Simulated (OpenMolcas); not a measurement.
## Ti²⁺: multiconfigurational calculation

System: Ti²⁺, among 6 point charges of −2 e at 2 Å, octahedron (Oh), whose field is part of the energies.
Method: state-averaged CASSCF, active space 2 electrons in the shell 3d, basis ANO-RCC-VDZP, DKH2 scalar Hamiltonian, spin-orbit coupling by RASSI with atomic mean-field integrals (OpenMolcas).

### The input
```
&GATEWAY
Coord
1

Ti 0.0 0.0 0.0
Basis=ANO-RCC-VDZP
Group=XYZ
NoMove
AngMom=0.0 0.0 0.0
AMFI
XField
3 Angstrom 0
2.000000 0.000000 0.000000 -2.000000
0.000000 2.000000 0.000000 -2.000000
0.000000 0.000000 2.000000 -2.000000
&SEWARD
&RASSCF
FileOrb=start.orb
Symmetry=1
Spin=3
nActEl=2 0 0
Inactive=3 6
Ras2=5 0
CIRoot=10 10 1
SDav=10
CIMx=300
Iter=120 100
PrWF=0.3
OrbListing=Nothing
MaxOrb=0
>>> COPY $Project.JobIph JOB001
&RASSCF
FileOrb=start.orb
Symmetry=1
Spin=1
nActEl=2 0 0
Inactive=3 6
Ras2=5 0
CIRoot=15 15 1
SDav=15
CIMx=300
Iter=120 100
PrWF=0.3
OrbListing=Nothing
MaxOrb=0
>>> COPY $Project.JobIph JOB002
&RASSI
NrOfJobIphs=2 10 15
1 2 3 4 5 6 7 8 9 10
1 2 3 4 5 6 7 8 9 10 11 12 13 14 15
IphNames
JOB001
JOB002
EJob
SpinOrbit
DIPRint=1.0
SOCoupling=1000.0
Subsets=2
Property=9
'ANGMOM' 1 'ANGMOM' 2 'ANGMOM' 3 'MLTPL  1' 1 'MLTPL  1' 2 'MLTPL  1' 3
'AMFI' 1 'AMFI' 2 'AMFI' 3
SOProperty=3
'ANGMOM' 1 'ANGMOM' 2 'ANGMOM' 3
```

The file start.orb holds starting orbitals from an earlier step. A driver script formed the levels outside the program, from RASSI's spin-orbit matrix and the active-space energies, averaged over the components of each term or state.

Run as:
```bash
OMP_NUM_THREADS=1 MOLCAS_MEM=1689 MOLCAS_PROJECT=a pymolcas a.inp > a.log  # once for each step of the input, in one work folder
```

### The program's output (extracts)
```
--- SEWARD ---
Basis set label: TI.ANO-RCC...5S4P2D1F.

      Electronic valence basis set:
      ------------------
      Associated Effective Charge  22.000000 au
      Associated Actual Charge     22.000000 au
      Nuclear Model: Point charge

      Shell  nPrim  nBasis  Cartesian Spherical Contaminant
         s      21       5        X
         p      15       4        X
         d      10       2                 X
         f       6       1                 X
                  Relativistic Douglas-Kroll-Hess integrals:
                    - DKH order of Hamiltonian: 2
                    - DKH order of Properties : 0
                  Atomic mean-field integrals
--- RASSCF ---
Wave function specifications:
      -----------------------------

      Number of closed shell electrons          18
      Number of electrons in active shells       2
      Max number of holes in RAS1 space          0
      Max nr of electrons in RAS3 space          0
      Number of inactive orbitals                9
      Number of active orbitals                  5
      Number of secondary orbitals              20
      Spin quantum number                      1.0
      State symmetry                             1
Orbital specifications:
      -----------------------

      Symmetry species                           1   2
                                                ag  au
      Frozen orbitals                            0   0
      Inactive orbitals                          3   6
      Active orbitals                            5   0
      RAS1 orbitals                              0   0
      RAS2 orbitals                              5   0
      RAS3 orbitals                              0   0
      Secondary orbitals                         7  13
      Deleted orbitals                           0   0
      Number of basis functions                 15  19
      Number of CSFs                            10
      Number of root(s) required                10
      Iter CI   SX   CI       RASSCF       Energy    max ROT     max BLB   max BLB  Level Ln srch  Step   QN
          iter iter root      energy       change     param      element    value   shift minimum  type update
 Nr of preliminary CI iterations:   1
        1   1    5    0  -858.39711211    0.00E+00  -8.07E-02    4  10 2 -5.34E-02*  0.70   0.00    SX    NO
        2   1    5    0  -858.40968657   -1.26E-02* -3.18E-02    6  13 1  1.73E-02*  0.72   0.00    SX    NO
        3   1    5    0  -858.41211225   -2.43E-03* -1.68E-02    8  15 1  9.09E-03*  0.72   0.00    SX    NO
        4   1    4    0  -858.41277318   -6.61E-04* -8.43E-03    8  15 1  4.56E-03*  0.72   0.00    SX    NO
        5   1    4    0  -858.41295867   -1.85E-04* -9.29E-03    8  15 1  2.30E-03*  0.72   2.14    LS   YES
        6   1    4    0  -858.41303214   -7.35E-05*  9.16E-04    5  11 2 -8.58E-04*  0.72   1.04    QN   YES
        7   1    4    0  -858.41303411   -1.97E-06* -8.59E-04    5  11 2 -3.99E-04*  0.72   1.94    LS   YES
        8   1    4    0  -858.41303471   -6.04E-07* -3.78E-04    6  16 2  1.42E-04*  0.72   1.00    QN   YES
        9   1    4    0  -858.41303483   -1.18E-07* -5.65E-05    6   9 2  6.20E-05   0.72   1.18    QN   YES
       10   1    4    0  -858.41303484   -6.61E-09  -5.57E-06    6   9 2  1.88E-05   0.72   1.19    QN   YES
      Convergence after 10 iterations
       11   1    4    0  -858.41303484   -4.40E-10  -5.57E-06    6   9 2  2.80E-06   0.72   1.19    QN   YES
      Natural orbitals and occupation numbers for root  1
      sym 1:   0.046181   0.953819   0.000000   0.953819   0.046181
      Natural orbitals and occupation numbers for root  2
      sym 1:   0.976796   0.976796  -0.000000   0.023204   0.023204
      Natural orbitals and occupation numbers for root  3
      sym 1:   0.976791   0.023209   0.023209   0.976791  -0.000000
::    RASSCF root number  1 Total energy:   -858.47069802
::    RASSCF root number  2 Total energy:   -858.47069802
::    RASSCF root number  3 Total energy:   -858.47069802
::    RASSCF root number  4 Total energy:   -858.41923143
::    RASSCF root number  5 Total energy:   -858.41923143
::    RASSCF root number  6 Total energy:   -858.41923143
::    RASSCF root number  7 Total energy:   -858.36952735
::    RASSCF root number  8 Total energy:   -858.36952735
::    RASSCF root number  9 Total energy:   -858.36952735
::    RASSCF root number 10 Total energy:   -858.35197797
--- RASSCF ---
Wave function specifications:
      -----------------------------

      Number of closed shell electrons          18
      Number of electrons in active shells       2
      Max number of holes in RAS1 space          0
      Max nr of electrons in RAS3 space          0
      Number of inactive orbitals                9
      Number of active orbitals                  5
      Number of secondary orbitals              20
      Spin quantum number                      0.0
      State symmetry                             1
Orbital specifications:
      -----------------------

      Symmetry species                           1   2
                                                ag  au
      Frozen orbitals                            0   0
      Inactive orbitals                          3   6
      Active orbitals                            5   0
      RAS1 orbitals                              0   0
      RAS2 orbitals                              5   0
      RAS3 orbitals                              0   0
      Secondary orbitals                         7  13
      Deleted orbitals                           0   0
      Number of basis functions                 15  19
      Number of CSFs                            15
      Number of root(s) required                15
      Iter CI   SX   CI       RASSCF       Energy    max ROT     max BLB   max BLB  Level Ln srch  Step   QN
          iter iter root      energy       change     param      element    value   shift minimum  type update
 Nr of preliminary CI iterations:   1
        1   1    3    0  -858.35831567    0.00E+00  -1.42E-02    8  15 1 -7.77E-03*  0.71   0.00    SX    NO
        2   1    5    0  -858.35897656   -6.61E-04*  5.67E-03    4  12 2 -6.93E-03*  0.70   0.00    SX    NO
        3   1    5    0  -858.35912243   -1.46E-04* -2.82E-03    4  12 2 -2.99E-03*  0.70   0.00    SX    NO
        4   1    4    0  -858.35916047   -3.80E-05*  1.37E-03    4  12 2 -1.52E-03*  0.70   0.00    SX    NO
        5   1    4    0  -858.35917057   -1.01E-05*  1.45E-03    4  12 2 -7.65E-04*  0.70   2.07    LS   YES
        6   1    4    0  -858.35917424   -3.68E-06*  7.97E-05    4   9 2  8.66E-05   0.70   1.01    QN   YES
        7   1    4    0  -858.35917428   -3.09E-08* -7.77E-05    4   9 2  3.30E-05   0.70   1.91    QN   YES
        8   1    3    0  -858.35917429   -9.62E-09  -3.10E-06    6   8 2 -6.11E-06   0.70   1.01    QN   YES
      Convergence after  8 iterations
        9   1    3    0  -858.35917429   -6.53E-11  -3.10E-06    6   8 2 -2.61E-06   0.70   1.01    QN   YES
      Natural orbitals and occupation numbers for root  1
      sym 1:   1.028539   0.000005   0.020549   0.908124   0.042783
      Natural orbitals and occupation numbers for root  2
      sym 1:   0.029128   0.966558   0.000000   0.973860   0.030455
      Natural orbitals and occupation numbers for root  3
      sym 1:   0.036011   0.958350   0.000000   0.967736   0.037903
::    RASSCF root number  1 Total energy:   -858.42313062
::    RASSCF root number  2 Total energy:   -858.42313062
::    RASSCF root number  3 Total energy:   -858.42313062
::    RASSCF root number  4 Total energy:   -858.42195798
::    RASSCF root number  5 Total energy:   -858.42195798
::    RASSCF root number  6 Total energy:   -858.37218742
::    RASSCF root number  7 Total energy:   -858.36017338
::    RASSCF root number  8 Total energy:   -858.36017338
::    RASSCF root number  9 Total energy:   -858.36017338
::    RASSCF root number 10 Total energy:   -858.34777181
::    RASSCF root number 11 Total energy:   -858.34777181
::    RASSCF root number 12 Total energy:   -858.34777181
::    RASSCF root number 13 Total energy:   -858.28610393
::    RASSCF root number 14 Total energy:   -858.28610393
::    RASSCF root number 15 Total energy:   -858.20607560
--- RASSI ---
SPIN-FREE ENERGIES:
  (Shifted by EMIN (a.u.) =       -858.4706980236)

 SF State       Relative EMIN(au)   Rel lowest level(eV)    D:o, cm**(-1)      L_eff

     1             0.0000000000        0.0000000000              0.0000         2.9
     2             0.0000000000        0.0000000000              0.0000         2.9
     3             0.0000000000        0.0000000000              0.0000         2.9
    11             0.0475673988        1.2943748611          10439.8373         2.9
    12             0.0475673988        1.2943748611          10439.8373         2.9
    13             0.0475673998        1.2943748895          10439.8375         2.9
    14             0.0487400469        1.3262842417          10697.2038         3.1
    15             0.0487400469        1.3262842417          10697.2038         3.1
     4             0.0514665941        1.4004773714          11295.6118         2.9
     5             0.0514665941        1.4004773714          11295.6118         2.9
     6             0.0514665941        1.4004773714          11295.6118         2.9
    16             0.0985106078        2.6806101978          21620.5793         3.3
     9             0.1011706714        2.7529942157          22204.3958         1.2
     7             0.1011706714        2.7529942157          22204.3958         1.2
     8             0.1011706714        2.7529942157          22204.3958         1.2
    17             0.1105246435        3.0075287647          24257.3554         3.3
    18             0.1105246435        3.0075287647          24257.3554         3.3
    19             0.1105246452        3.0075288095          24257.3558         3.3
    10             0.1187200555        3.2305372864          26056.0404         2.9
    20             0.1229262134        3.3449926737          26979.1854         3.9
    21             0.1229262134        3.3449926737          26979.1854         3.9
    22             0.1229262134        3.3449926737          26979.1854         3.9
    23             0.1845940906        5.0230610988          40513.7200         3.1
    24             0.1845940906        5.0230610988          40513.7200         3.1
    25             0.2646224246        7.2007430051          58077.9091         1.9
     Dipole printing threshold changed to   1.00000000E+00
Eigenvalues of complex Hamiltonian:
   -----------------------------------
  (Shifted by EMIN (a.u.) =       -858.4706980236)

 SO State       Relative EMIN(au)   Rel lowest level(eV)    D:o, cm**(-1)     J-value

     1            -0.0003432656        0.0000000000              0.0000         2.1
     2            -0.0003432656        0.0000000000              0.0000         2.2
     3            -0.0003338661        0.0002557711              2.0629         2.1
     4            -0.0003338661        0.0002557711              2.0629         2.2
     5            -0.0003338661        0.0002557711              2.0629         2.2
     6             0.0003176930        0.0179855987            145.0636         2.2
     7             0.0003176930        0.0179855987            145.0636         3.0
     8             0.0003176930        0.0179855987            145.0636         3.0
     9             0.0006443965        0.0268756524            216.7668         3.0
    10             0.0474543524        1.3006394451          10490.3646         2.3
    11             0.0474543524        1.3006394451          10490.3646         2.3
    12             0.0474543535        1.3006394728          10490.3648         2.2
    13             0.0487341204        1.3354637048          10771.2412         2.5
    14             0.0487341204        1.3354637048          10771.2412         2.4
    15             0.0512393255        1.4036338082          11321.0702         2.3
    16             0.0514596566        1.4096293223          11369.4272         2.5
    17             0.0514596565        1.4096293216          11369.4272         2.4
    18             0.0514596565        1.4096293216          11369.4272         2.4
    19             0.0515837777        1.4130068297          11396.6687         2.5
    20             0.0515837777        1.4130068297          11396.6687         2.8
    21             0.0515837777        1.4130068297          11396.6687         2.8
    22             0.0515918628        1.4132268384          11398.4432         2.6
    23             0.0515918628        1.4132268384          11398.4432         2.8
    24             0.0983943212        2.6867866115          21670.3955         2.5
    25             0.1008622288        2.7539417959          22212.0386         0.7
    26             0.1009604816        2.7566153926          22233.6026         0.9
    27             0.1009604816        2.7566153926          22233.6026         0.9
    28             0.1009604816        2.7566153926          22233.6026         1.1
    29             0.1013753703        2.7679050892          22324.6601         1.1
    30             0.1013753703        2.7679050892          22324.6601         1.8
    31             0.1013753703        2.7679050892          22324.6601         1.8
    32             0.1013876490        2.7682392094          22327.3550         2.0
    33             0.1013876490        2.7682392094          22327.3550         1.1
    34             0.1105058424        3.0163578914          24328.5671         2.6
    35             0.1105058424        3.0163578914          24328.5671         2.6
    36             0.1105058440        3.0163579361          24328.5675         2.8
    37             0.1187607392        3.2409850762          26140.3075         2.5
    38             0.1187607392        3.2409850764          26140.3075         2.7
    39             0.1187607392        3.2409850762          26140.3075         2.5
    40             0.1229287953        3.3544036616          27055.0901         3.7
    41             0.1229287953        3.3544036616          27055.0901         3.6
Weights of the five most important spin-orbit-free states for each spin-orbit state.

 SO State  Total energy (au)           Spin-free states, spin, and weights
 -------------------------------------------------------------------------------------------------------
    1        -0.000343       3 1.0  0.4857    2 1.0  0.3593    1 1.0  0.1547    4 1.0  0.0001    6 1.0  0.0001
    2        -0.000343       1 1.0  0.5117    2 1.0  0.3072    3 1.0  0.1807    5 1.0  0.0001    6 1.0  0.0001
    3        -0.000334       3 1.0  0.4712    2 1.0  0.4526    1 1.0  0.0761    6 1.0  0.0000   13 0.0  0.0000
    4        -0.000334       1 1.0  0.4934    2 1.0  0.2910    3 1.0  0.2154    4 1.0  0.0000    6 1.0  0.0000
    5        -0.000334       1 1.0  0.4303    3 1.0  0.3133    2 1.0  0.2562    4 1.0  0.0000    5 1.0  0.0000
    6         0.000318       3 1.0  0.4921    2 1.0  0.4885    1 1.0  0.0193    5 1.0  0.0000    6 1.0  0.0000
    7         0.000318       3 1.0  0.4992    1 1.0  0.4891    2 1.0  0.0116    4 1.0  0.0000    5 1.0  0.0000
    8         0.000318       2 1.0  0.4998    1 1.0  0.4916    3 1.0  0.0085    4 1.0  0.0000    6 1.0  0.0000
    9         0.000644       2 1.0  0.3333    1 1.0  0.3333    3 1.0  0.3333   16 0.0  0.0000    9 1.0  0.0000
   10         0.047454      12 0.0  0.9722    4 1.0  0.0134    6 1.0  0.0128    5 1.0  0.0014    9 1.0  0.0000
   11         0.047454      11 0.0  0.9722    4 1.0  0.0134    5 1.0  0.0126    6 1.0  0.0016    8 1.0  0.0000
   12         0.047454      13 0.0  0.9722    5 1.0  0.0136    6 1.0  0.0132    4 1.0  0.0008    8 1.0  0.0000
```

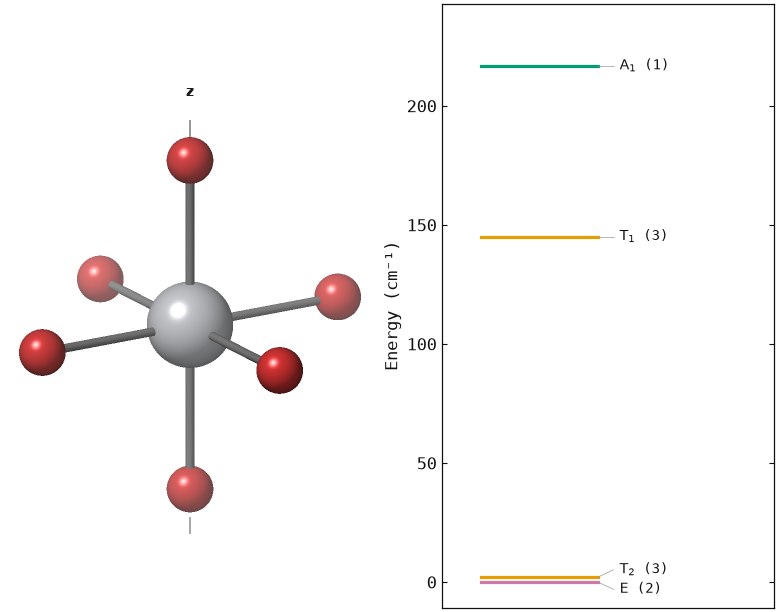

**Figure 1.** Ti²⁺ (3d²) among 6 point charges of −2 e at 2 Å, arranged as: octahedron (Oh), with its levels. Labels give the representation in O, Td, D4 or D3 as the site allows (double group for half-integer spin) where it could be assigned and, in brackets, the degeneracy; spin-free states, where drawn, share the zero of the spin-orbit levels. The ground level is E, doubly degenerate, 100 % from states of spin multiplicity 3. Its principal g values are all close to zero. The next level lies at 2.1 cm⁻¹ (T₂).

### Key numbers

- outcome: converged
- energy of the lowest spin-free term: −858.47070 hartree
- energy of the lowest spin-orbit level: −858.47104 hartree
- largest spread among components of a term: 0.0 cm⁻¹
- hardware: 1 thread of Arm Neoverse V2, 24 GiB of memory available, shared host
- wall time: 4.5 s

### Remarks

Without dynamic correlation the splittings between terms come out too large, often by 20 to 50 %. Limits: point charges lack covalency, field too small at true ligand charges.
